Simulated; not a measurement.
# Valence spectra of MoS₂ from ultraviolet to X-rays

MoS₂ (space group P6₃/mmc, No. 194), a = 3.169 Å and c = 12.324 Å. A PBE+U calculation by the program (a plane-wave cutoff of 420 eV and 12 × 12 × 2 k-points); the density of states was taken on 18 × 18 × 4 k-points. An effective U acts on Mo d (4.4 eV). Each shell's density of states is weighted with its atomic cross section and its angular factor (unpolarised light, analyser at 45°) and broadened (Gaussian of 0.15 eV, Lorentzian of 0.05 eV growing by 0.03 eV per eV of depth).

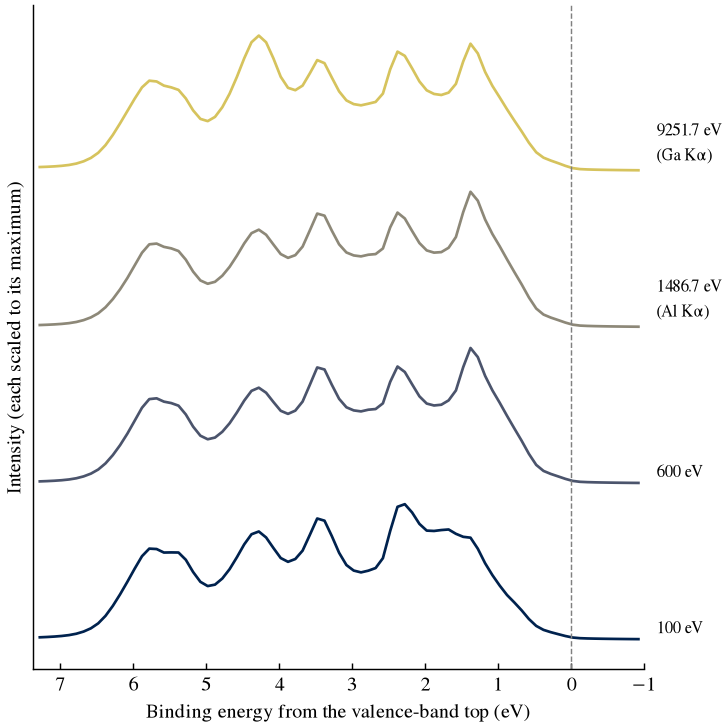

Shares of the plotted intensity:

| photon energy | S 3p (%) | Mo 4d (%) | S 3s (%) | Mo 5s (%) |
| --- | --- | --- | --- | --- |
| 100 eV | 85 | 11 | 4 | 0 |
| 600 eV | 38 | 59 | 3 | 0 |
| 1486.7 eV (Al Kα) | 33 | 61 | 5 | 1 |
| 9251.7 eV (Ga Kα) | 27 | 44 | 21 | 6 |

Mo 4d gives 11 % of the plotted intensity at 100 eV and 44 % at 9251.7 eV. Another strong line lies outside the plot: S 3s at 12.6 eV.

The levels are Kohn–Sham ones, so measured peaks can lie elsewhere, and satellites and background are missing.

Cost of the run (SCF, bands and DOS, PBE+U, MoS2, 6 atoms, k-mesh 12×12×2, cutoff 420 eV, dense mesh 18×18×4): 6.5 s of wall time on 4 threads of Intel Xeon Platinum 8488C (Sapphire Rapids), shared host.
